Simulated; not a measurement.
# BiPbIO2 (I4mm): bands and what follows from them

Aim: the bands of BiPbIO2 (I4mm) near the Fermi level, with what follows from them: effective masses.

Program: an electronic-structure code. Level of theory: DFT PBEsol with spin–orbit coupling, plane waves, PAW. These are calculated values, not measurements.

1 further run of the same task is left out (it didn't finish).

### Step 1. The structure to begin with

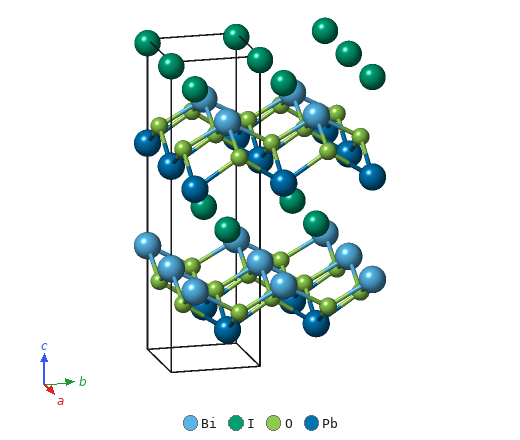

The starting structure, seen slightly off an axis (bismuth blue, iodine teal, oxygen green, lead blue). 2×2×1 cells are drawn. Atoms on the faces are drawn again on the opposite ones. The cell drawn here is the conventional one.

Structure file:

```cif
data_structure
_symmetry_space_group_name_H-M 'I4mm'
_symmetry_Int_Tables_number 107
_cell_length_a 4.0383
_cell_length_b 4.0383
_cell_length_c 14.1260
_cell_angle_alpha 90.000
_cell_angle_beta 90.000
_cell_angle_gamma 90.000
_cell_volume 230.37
loop_
_atom_site_label
_atom_site_type_symbol
_atom_site_symmetry_multiplicity
_atom_site_Wyckoff_symbol
_atom_site_fract_x
_atom_site_fract_y
_atom_site_fract_z
_atom_site_occupancy
Bi1 Bi 2 a 0.00000 0.00000 0.33418 1
I1 I 2 a 0.50000 0.50000 0.48690 1
O1 O 4 b 0.00000 0.50000 0.25718 1
Pb1 Pb 2 a 0.50000 0.50000 0.16457 1
```

Origin of the cell: volume kept, shape and atoms relaxed. An earlier run on this cell at PBEsol, without spin–orbit coupling gave -1.92 GPa at 23.037 Å³/atom (10×10×10 mesh), mesh gap 1.68 eV.

### Step 2. Spin-orbit coupling: bands, spin texture

input.yaml reads:

```yaml
crystal:
  lattice:
    - [-2.0191601769, 2.0191601769, 7.0629800752]
    - [2.0191601769, -2.0191601769, 7.0629800752]
    - [2.0191601769, 2.0191601769, -7.0629800752]
  atoms:
    - { symbol: Bi, position: [0.3341774686, 0.3341774686, 0.0] }
    - { symbol: I, position: [0.9868977549, 0.9868977549, 0.0] }
    - { symbol: O, position: [0.7571769623, 0.2571769623, 0.5] }
    - { symbol: O, position: [0.2571769623, 0.7571769623, 0.5] }
    - { symbol: Pb, position: [0.6645698519, 0.6645698519, 0.0] }
basis:
  ecutwfc: 420
  ecutrho_ratio: 4
kpoints:
  mp_grid: { grid: [10, 10, 10] }
  band_path:
    path:
      - [[0.0, 0.0, 0.0], [0.0, 0.0, 0.5], [0.25, 0.25, 0.25], [0.0, 0.5, 0.0], [0.0, 0.0, 0.0], [0.5, 0.5, -0.5], [0.27043175, 0.72956825, -0.27043175]]
      - [[-0.27043175, 0.27043175, 0.27043175], [0.0, 0.0, 0.0]]
      - [[0.0, 0.0, 0.5], [-0.0408635, 0.0408635, 0.5]]
      - [[0.5, 0.5, -0.0408635], [0.5, 0.5, -0.5]]
    npoints: 10
hamiltonian:
  xc: pbesol
scf:
  occupations: { method: gaussian, width: 0.05 }
output:
  forces: true
  stress: true
  eigenvalues: true
  populations: true
  eigenstates:
    nscf_kmesh: { grid: [12, 12, 12] }
    de_dk: true
    e_range: [-2.5, 4.182130334568]
  write_density: true
  write_potential: true
  elf: true
  volumetric_format: npy
magnetization:
  noncollinear: true
  spin_orbit: true
```

On the command line:

```bash
$ dft run input.yaml --threads 8 --pin off --max-ram 15360MiB --backend cpu --events-out ev --progress --plain --runs-dir out
```

Standard output:

```text
Warning: RAYON_NUM_THREADS=8 ignored (pool sized by the plan → 8); use --threads N
basis.fft_grid_basis auto: the FFT boxes are laid along the combinations [[1, -1, 0], [0, 1, 0], [1, 0, 1]] of the cell's own vectors, 5.711, 7.618 and 4.038 Å long. The dense box has 40×54×27 points. Along the cell's own vectors, as sized, it would have 54×54×54, 2.70 times as many. Of the 8 symmetry operations that the crystal satisfies within crystal.symmetry.tolerance (time reversal apart; of a slab, those that keep its plane) the dense box along the cell's own vectors carries 8, and the one as laid loses 7 of those. basis.fft_grid_basis: typed keeps the cell's own vectors: state it where this run's energies or levels are differenced outside the engine with another run's, or held beside a run that keeps those vectors. Those combinations have planes normal to reciprocal vector 3, as the cell's own vectors have. Each planar average written beside output.write_density, output.write_potential has a row for each plane of the box: 27. The volumetric files lie along those combinations, not along the cell's own vectors: a cube or XSF file states them, and fields.json those of NumPy files.
Engine: dft, aarch64-unknown-linux-gnu
Pseudopotentials: kind: paw_fr
Pseudopotential: Bi, paw_fr, valence charge 15, recommended cutoff 420 eV (normal), Bi.paw#standard-fr
Pseudopotential: I, paw_fr, valence charge 17, recommended cutoff 420 eV (normal), I.paw#standard-fr
Pseudopotential: O, paw_fr, valence charge 6, recommended cutoff 420 eV (normal), O.paw#standard-fr
Pseudopotential: Pb, paw_fr, valence charge 14, recommended cutoff 420 eV (normal), Pb.paw#standard-fr
Functional definition: PBEsol
  exchange = pbesol_x
  correlation = pbesol_c
non-collinear run that drives no moment, with spin-orbit: no starting moment large enough to seed its density (crystal.atoms[].spin), no starting occupations that ask for one, no magnetisation constraint and no magnetic field, so the semilocal B_xc is pinned to zero
Crystal: 5 atoms, lattice volume = 115.183 Å³
Basis set: ecut = 420 eV, 2251 PW (Γ), FFT grids on a1−a2, a2, a1+a3, exchange–correlation on 80×108×54 points (8 copies of the dense FFT grid, shifted against one another)
Bands: 70, of which v1, the nominal top of the filled ones, is band 58 counted from 1 (57 counted from 0)
Symmetry: 8 space group operations + 8 with time reversal
Magnetic group: BNS 107.228 (UNI 888), of the structure as read, at distance tolerance 4.9e-5 Å
k-points: 102 of 1000 (time reversal used)
Projection manifold: j_resolved (fully-relativistic pseudo-atomic orbitals)
Non-local potential: Bi, projectors of the file, l = 0: 2, l = 1: 4, l = 2: 4, l = 3: 4
Non-local potential: I, projectors of the file, l = 0: 2, l = 1: 4, l = 2: 4, l = 3: 4
Non-local potential: O, projectors of the file, l = 0: 2, l = 1: 4, l = 2: 2
Non-local potential: Pb, projectors of the file, l = 0: 2, l = 1: 4, l = 2: 4, l = 3: 4
PAW form: soft (Blöchl's): semilocal exchange-correlation on the pseudo side does not see the compensation charge
PAW frozen core: Bi, regenerated for the run's functional, and the local potential with it (the file was generated under x = pbe(κ = 0.804, μ = 0.2195149727645171), c = pbe(β = 0.06672455060314922))
PAW frozen core: I, regenerated for the run's functional, and the local potential with it (the file was generated under x = pbe(κ = 0.804, μ = 0.2195149727645171), c = pbe(β = 0.06672455060314922))
PAW frozen core: O, regenerated for the run's functional, and the local potential with it (the file was generated under x = pbe(κ = 0.804, μ = 0.2195149727645171), c = pbe(β = 0.06672455060314922))
PAW frozen core: Pb, regenerated for the run's functional, and the local potential with it (the file was generated under x = pbe(κ = 0.804, μ = 0.2195149727645171), c = pbe(β = 0.06672455060314922))
PAW one-centre angular grid: Bi, 590 points (default); XC on 64 Gauss nodes
PAW one-centre angular grid: I, 590 points (default); XC on 64 Gauss nodes
PAW one-centre angular grid: O, 110 points (default); XC on 64 Gauss nodes
PAW one-centre angular grid: Pb, 590 points (default); XC on 96 Gauss nodes
Initial density: superposition of atomic densities (chi_scale 0.1, normalization cell, long waves kept (reshape's long-wave potential 0.40 eV rms))
Initial wavefunctions: pseudopotential atomic-orbital guess
Functional: x = pbesol(κ = 0.804, μ = 0.12345679012345678), c = pbesol(β = 0.046)
SCF iter   1: F=—  HF=-32632.904381 eV  |F-HF|=—  |Δ(HF+E_count)|=         —  Δρ=3.69e-2  dr2=2.22e0  dr2_m=0.00e0 (ungated)  ethr=3.10e-3  |M|=0.00e0 ∫|m|=0.00e0 μB  |m|>n=0.0e0 m-floor=0.0e0 τ_xc=0.0e0  β_m=0.30  ⟨swp⟩=8.6  Hψ=38642  notcnv=0  defer=97
preconditioner: auto → Resta (q_TF=auto, 2.433 Å⁻¹)  ε∞=3.4  [insulator: Δε(μ)=1.303 eV  Ē_g=14.666 eV  σ=0.050 eV  W_gap=1.00  n_scr=32 (ndim 8)  ℏωp=23.0 eV  f_vac=0.000  D(μ)=0.00/eV (n_scr^D=0)  ε∞_Penn≈3.4]
spin=Noncollinear: Resta preconditioning applied to the charge; magnetization (m_x, m_y, m_z) channels mix plain (no charge-response kernel on spin).
SCF iter   2: F=—  HF=-32632.548311 eV  |F-HF|=—  |Δ(HF+E_count)|=   3.56e-1  Δρ=2.33e-2  dr2=8.03e-1  dr2_m=0.00e0 (ungated)  ethr=3.10e-3  |M|=0.00e0 ∫|m|=0.00e0 μB  |m|>n=0.0e0 m-floor=0.0e0 τ_xc=0.0e0  β_m=0.51  ⟨swp⟩=2.1  Hψ=8822  notcnv=0  defer=664
SCF iter   3: F=—  HF=-32632.394516 eV  |F-HF|=—  |Δ(HF+E_count)|=   1.54e-1  Δρ=1.24e-2  dr2=1.43e-1  dr2_m=0.00e0 (ungated)  ethr=1.38e-3  |M|=0.00e0 ∫|m|=0.00e0 μB  |m|>n=0.0e0 m-floor=0.0e0 τ_xc=0.0e0  β_m=0.48  ⟨swp⟩=3.0  Hψ=12343  notcnv=0  defer=672
SCF iter   4: F=—  HF=-32632.379799 eV  |F-HF|=—  |Δ(HF+E_count)|=   1.47e-2  Δρ=3.87e-3  dr2=1.57e-2  dr2_m=0.00e0 (ungated)  ethr=2.47e-4  |M|=0.00e0 ∫|m|=0.00e0 μB  |m|>n=0.0e0 m-floor=0.0e0 τ_xc=0.0e0  β_m=0.69  ⟨swp⟩=3.0  Hψ=10611  notcnv=0  defer=701
SCF iter   5: F=—  HF=-32632.382175 eV  |F-HF|=—  |Δ(HF+E_count)|=   2.38e-3  Δρ=6.42e-4  dr2=7.46e-4  dr2_m=0.00e0 (ungated)  ethr=2.71e-5  |M|=0.00e0 ∫|m|=0.00e0 μB  |m|>n=0.0e0 m-floor=0.0e0 τ_xc=0.0e0  β_m=0.82  ⟨swp⟩=2.9  Hψ=11433  notcnv=0  defer=701
SCF iter   6: F=—  HF=-32632.382555 eV  |F-HF|=—  |Δ(HF+E_count)|=   3.79e-4  Δρ=2.02e-4  dr2=5.49e-5  dr2_m=0.00e0 (ungated)  ethr=1.29e-6  |M|=0.00e0 ∫|m|=0.00e0 μB  |m|>n=0.0e0 m-floor=0.0e0 τ_xc=0.0e0  β_m=0.90  ⟨swp⟩=2.4  Hψ=10200  notcnv=0  defer=701
SCF iter   7: F=—  HF=-32632.382606 eV  |F-HF|=—  |Δ(HF+E_count)|=   5.14e-5  Δρ=5.83e-5  dr2=5.08e-6  dr2_m=0.00e0 (ungated)  ethr=9.46e-8  |M|=0.00e0 ∫|m|=0.00e0 μB  |m|>n=0.0e0 m-floor=0.0e0 τ_xc=0.0e0  β_m=0.89  ⟨swp⟩=2.0  Hψ=12355  notcnv=0  defer=701
SCF iter   8: F=—  HF=-32632.382713 eV  |F-HF|=—  |Δ(HF+E_count)|=   1.06e-4  Δρ=1.66e-5  dr2=4.49e-7  dr2_m=0.00e0 (ungated)  ethr=8.76e-9  |M|=0.00e0 ∫|m|=0.00e0 μB  |m|>n=0.0e0 m-floor=0.0e0 τ_xc=0.0e0  β_m=0.92  ⟨swp⟩=2.0  Hψ=12373  notcnv=0  defer=701
SCF iter   9: F=—  HF=-32632.382713 eV  |F-HF|=—  |Δ(HF+E_count)|=   3.34e-7  Δρ=4.12e-6  dr2=2.22e-8  dr2_m=0.00e0 (ungated)  ethr=7.74e-10  |M|=0.00e0 ∫|m|=0.00e0 μB  |m|>n=0.0e0 m-floor=0.0e0 τ_xc=0.0e0  β_m=0.96  ⟨swp⟩=2.0  Hψ=11947  notcnv=0  defer=701
SCF iter  10: F=—  HF=-32632.382713 eV  |F-HF|=—  |Δ(HF+E_count)|=   2.17e-8  Δρ=1.20e-6  dr2=1.79e-9  dr2_m=0.00e0 (ungated)  ethr=3.83e-11  |M|=0.00e0 ∫|m|=0.00e0 μB  |m|>n=0.0e0 m-floor=0.0e0 τ_xc=0.0e0  β_m=0.96  ⟨swp⟩=2.1  Hψ=10070  notcnv=0  defer=701
SCF iter  11: F=—  HF=-32632.382713 eV  |F-HF|=—  |Δ(HF+E_count)|=  8.26e-10  Δρ=2.79e-7  dr2=1.05e-10  dr2_m=0.00e0 (ungated)  ethr=3.09e-12  |M|=0.00e0 ∫|m|=0.00e0 μB  |m|>n=0.0e0 m-floor=0.0e0 τ_xc=0.0e0  β_m=0.98  ⟨swp⟩=2.0  Hψ=11941  notcnv=0  defer=701
SCF iter  12: F=-32632.382713 eV  HF=-32632.382713 eV  |F-HF|=7.28e-12  |Δ(HF+E_count)|=  8.37e-11  Δρ=7.41e-8  dr2=7.45e-12  dr2_m=0.00e0 (ungated)  ethr=1.00e-12  |M|=0.00e0 ∫|m|=0.00e0 μB  |m|>n=0.0e0 m-floor=0.0e0 τ_xc=0.0e0  ⟨swp⟩=15.5  Hψ=49754  notcnv=0
SCF 1 converged in 12 iterations: F = -32632.382713 eV  dr2 = 7.45e-12
NSCF: frozen V_eff on 94 k-points
NSCF: frozen V_eff on 163 k-points
SCF converged after 12 iterations
Magnetization: |M| = 0.0000 μB,  M = (+0.0000, +0.0000, +0.0000) μB
Absolute magnetization: 0.0000 μB (∫|m|)
  site 0: m = (+0.0000, +0.0000, +0.0000) μB, |m| = 0.0000 μB  (R = 0.95 Å)
  site 1: m = (+0.0000, +0.0000, +0.0000) μB, |m| = 0.0000 μB  (R = 1.48 Å)
  site 2: m = (+0.0000, +0.0000, +0.0000) μB, |m| = 0.0000 μB  (R = 0.95 Å)
  site 3: m = (+0.0000, +0.0000, +0.0000) μB, |m| = 0.0000 μB  (R = 0.95 Å)
  site 4: m = (+0.0000, +0.0000, +0.0000) μB, |m| = 0.0000 μB  (R = 0.99 Å)
Free energy (F): -32632.382713 eV
Harris-Foulkes:  -32632.382713 eV  (|F-HF|=7.28e-12)
Internal energy: -32632.382713 eV  (E = F + TS)
E sigma→0 (E₀):  -32632.382713 eV
Fermi energy:    8.659138 eV
--- Per-component energies (eV) ---
  E_band       = -514.710560
  E_kinetic    = 1126.622012
  E_local      = -5300.539403  (includes V_loc(G=0)·N_el)
  E_nonlocal   = 928.398491
  E_hartree    = 2216.639273
  E_xc         = -642.801232
  E_vxc        = -592.585806  (∫ρ·V_xc dr)
  E_paw        = -25887.974613  (= ΣΔE_a)
  E_vpaw       = -1109.888828  (= ΣTr[D̂ρ^β])
  E_aug_tail   = 0.004512  (compensation charges beyond the density's cutoff)
  E_ewald      = -5073.394984
  E_core_change = 0.663231  (= ΣΔE_core)
  E_smearing   = -0.000000  (= −TS)
  E_closure    = 0.000000  (closes the sum)
  Σ components = -32632.382713   (vs F -32632.382713, Δ=0.00e0)
--- Forces (eV/Å), atoms counted from 1 ---
  atom   1  Bi    -0.00000000     0.00000000     0.15796269
  atom   2  I     -0.00000000    -0.00000000    -0.00412419
  atom   3  O      0.00000000     0.00000000    -0.07727136
  atom   4  O     -0.00000000     0.00000000    -0.07727136
  atom   5  Pb    -0.00000000    -0.00000000     0.00070377
  max |Σ_I F_I| component: 4.33e-7 eV/Å
--- Stress (GPa, compression-positive) ---
       -1.792469       0.000000      -0.000000
        0.000000      -1.792469       0.000000
       -0.000000       0.000000      -1.647703
  P = ⅓ Tr σ = -1.7442 GPa (-17.442 kbar)
--- Band table (eV; the first three rows and the last of 102) ---
  k-point 0: bands = ["-36.6818", "-36.6818", "-36.6629", "-36.6629", "-34.9676", "-34.9676", "-34.9597", "-34.9597", "-34.9431", "-34.9431", "-15.9406", "-15.9406", "-15.9358", "-15.9358", "-13.0638", "-13.0638", "-12.9599", "-12.9599", "-12.9197", "-12.9197", "-10.3975", "-10.3975", "-9.3092", "-9.3092", "-8.9639", "-8.9639", "-8.2203", "-8.2203", "-6.4057", "-6.4057", "-6.4033", "-6.4033", "-6.1502", "-6.1502", "-3.8029", "-3.8029", "-1.0824", "-1.0824", "1.9883", "1.9883", "3.0266", "3.0266", "3.5056", "3.5056", "5.7762", "5.7762", "6.0627", "6.0627", "6.1445", "6.1445", "6.1875", "6.1875", "7.1544", "7.1544", "7.4025", "7.4025", "7.7598", "7.7598", "9.3121", "9.3121", "11.1858", "11.1858", "12.9117", "12.9117", "13.5496", "13.5496", "13.6443", "13.6443", "14.2407", "14.2407"]
  k-point 1: bands = ["-36.6818", "-36.6818", "-36.6628", "-36.6628", "-34.9676", "-34.9676", "-34.9597", "-34.9597", "-34.9430", "-34.9430", "-15.9483", "-15.9454", "-15.9299", "-15.9262", "-13.0855", "-13.0375", "-12.9691", "-12.9468", "-12.9315", "-12.9195", "-10.3148", "-10.3104", "-9.3641", "-9.2637", "-8.9547", "-8.9546", "-8.3744", "-8.1624", "-6.4160", "-6.4010", "-6.3958", "-6.3927", "-6.1917", "-6.1113", "-3.7293", "-3.7288", "-1.1546", "-1.1476", "1.7500", "1.7553", "2.9116", "3.1432", "3.5652", "3.6211", "5.5789", "5.6137", "5.8283", "5.8728", "6.0974", "6.1554", "6.2935", "6.3092", "7.0098", "7.0665", "7.3951", "7.4650", "7.5444", "7.5711", "9.5907", "10.1827", "11.1767", "11.2717", "12.2937", "12.9955", "13.0109", "13.0485", "13.4804", "13.7430", "14.2536", "14.3496"]
  k-point 2: bands = ["-36.6817", "-36.6817", "-36.6627", "-36.6627", "-34.9675", "-34.9675", "-34.9597", "-34.9597", "-34.9428", "-34.9428", "-15.9533", "-15.9505", "-15.9265", "-15.9123", "-13.0938", "-13.0231", "-12.9648", "-12.9452", "-12.9450", "-12.9205", "-10.0900", "-10.0876", "-9.4288", "-9.2370", "-8.9583", "-8.9063", "-8.5282", "-8.2202", "-6.4185", "-6.4045", "-6.3670", "-6.3580", "-6.2205", "-6.0958", "-3.5371", "-3.5360", "-1.4159", "-1.4158", "1.2968", "1.3028", "2.7680", "3.0232", "4.0647", "4.1375", "5.0976", "5.1105", "5.1282", "5.1876", "6.3003", "6.3368", "6.4392", "6.4465", "6.8715", "6.9027", "7.3223", "7.4348", "7.4760", "7.5294", "9.6277", "10.6469", "11.2300", "11.6544", "11.8973", "12.4378", "12.5980", "12.6384", "13.6828", "13.6961", "14.2345", "14.3633"]
  k-point 101: bands = ["-36.6818", "-36.6818", "-36.6629", "-36.6629", "-34.9676", "-34.9676", "-34.9597", "-34.9597", "-34.9431", "-34.9431", "-15.9406", "-15.9406", "-15.9358", "-15.9358", "-13.0638", "-13.0638", "-12.9600", "-12.9600", "-12.9198", "-12.9198", "-10.3954", "-10.3954", "-9.3092", "-9.3092", "-8.9636", "-8.9636", "-8.2203", "-8.2203", "-6.4044", "-6.4044", "-6.4032", "-6.4032", "-6.1501", "-6.1501", "-3.8881", "-3.8881", "-0.7943", "-0.7943", "1.6347", "1.6347", "3.0054", "3.0054", "3.4860", "3.4860", "5.9470", "5.9470", "6.0658", "6.0658", "6.1949", "6.1949", "6.2807", "6.2807", "7.1015", "7.1015", "7.6088", "7.6088", "7.8738", "7.8738", "9.3101", "9.3101", "11.1692", "11.1692", "11.7348", "11.7348", "12.7623", "12.7623", "13.9756", "13.9756", "14.0570", "14.0570"]
--- Löwdin populations: 5 sites ---
  site symbol       q [e]
     0     Bi     13.7927
     1      I     17.2919
     2      O      6.7408
     3      O      6.7408
     4     Pb     13.2495
  spilling = 0.003179 (of n_electrons = 58.000000)
--- Fermi surface from the table of eigenstates not read: on its mesh, or on one of the eight of every second point, the electrons fill whole bands (an insulator's do; a metal wants a denser output.eigenstates.nscf_kmesh) ---
```

It took 2 min on 8 threads of Arm Neoverse V2, shared host; peak memory 2.6 GiB.

Read off: volume 23.037 Å³/atom, pressure -1.74 GPa, gap on the mesh 1.28 eV.

Band energies at the corners of the path (eV from the valence-band top), the four nearest on each side:

```tsv
point	filled	empty
Γ	-0.62 -0.62 -0.26 -0.26	1.29 1.29 3.16 3.16
X	-1.06 -1.06 -1.03 -1.03	1.64 1.64 3.06 3.06
P	-1.07 -1.07 -1.05 -1.05	1.97 1.97 2.45 2.45
N	-0.49 -0.49 -0.01 -0.01	2.79 2.79 3.64 3.64
M	-0.42 -0.42 -0.15 -0.15	1.29 1.29 3.14 3.14
S	-0.48 -0.41 -0.02 0.00	2.86 2.86 3.38 3.89
S0	-0.48 -0.41 -0.02 0.00	2.86 2.86 3.38 3.89
R	-1.12 -1.11 -1.09 -1.07	1.71 1.78 3.10 3.13
G	-1.12 -1.11 -1.09 -1.07	1.71 1.78 3.10 3.13
```

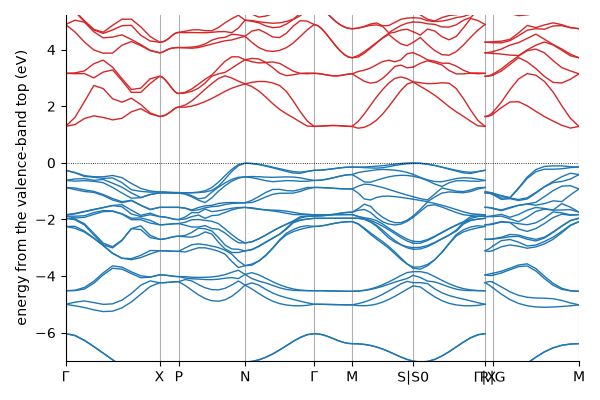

Bands along the path; filled bands blue, empty bands red. Levels are joined in order of energy over 10 intervals a leg, so crossings can look like kinks. Deeper bands lie below the window.

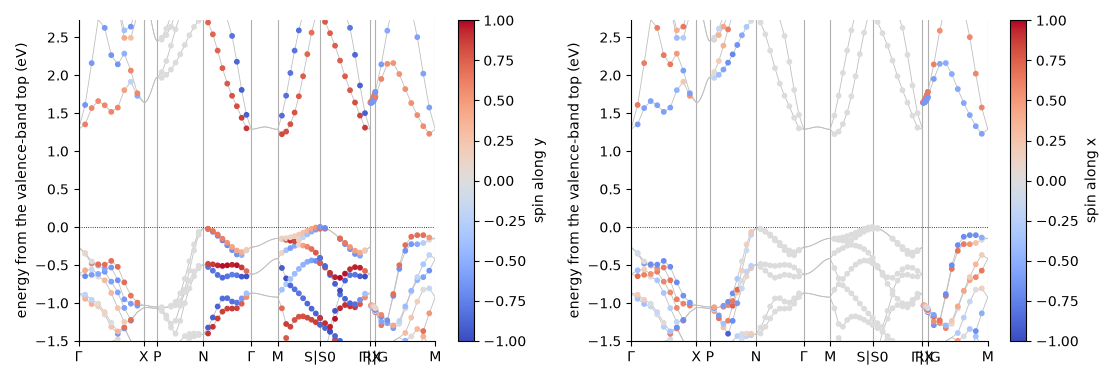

Expectation values of the Pauli matrices (σy, σx) on the bands near the valence-band top; degenerate levels carry no dot, and pale dots have little spin along that axis.

The maps below are laid out on this run's own conventional cell (a, b, c = 4.038, 4.038, 14.126 Å).

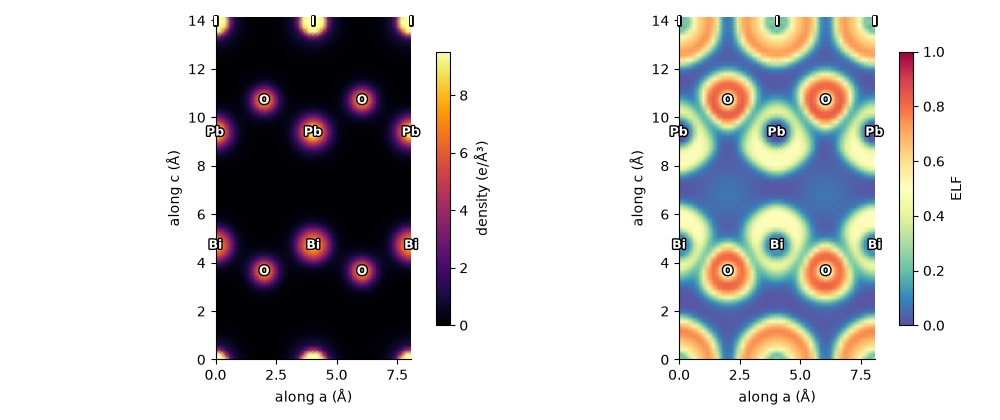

Density (left) and ELF (right) in a lattice plane of the grid's cell (edges 4.04 and 14.13 Å, at 0.000 of the third edge), which holds Bi and I and O and Pb. Only atoms in the plane are labelled; the density scale stops at 9.52 e/Å³. Both are smooth fields of the valence electrons: close to the nuclei they are not physical.

Outside the cores ELF peaks at 0.84 in the shell around O, 0.6 Å from O; 0.76 beside I, off the lines to its neighbours, 1.4 Å from I; 0.49 beside Pb, off the lines to its neighbours, 1.3 Å from Pb.

[end of part 1 of 2]
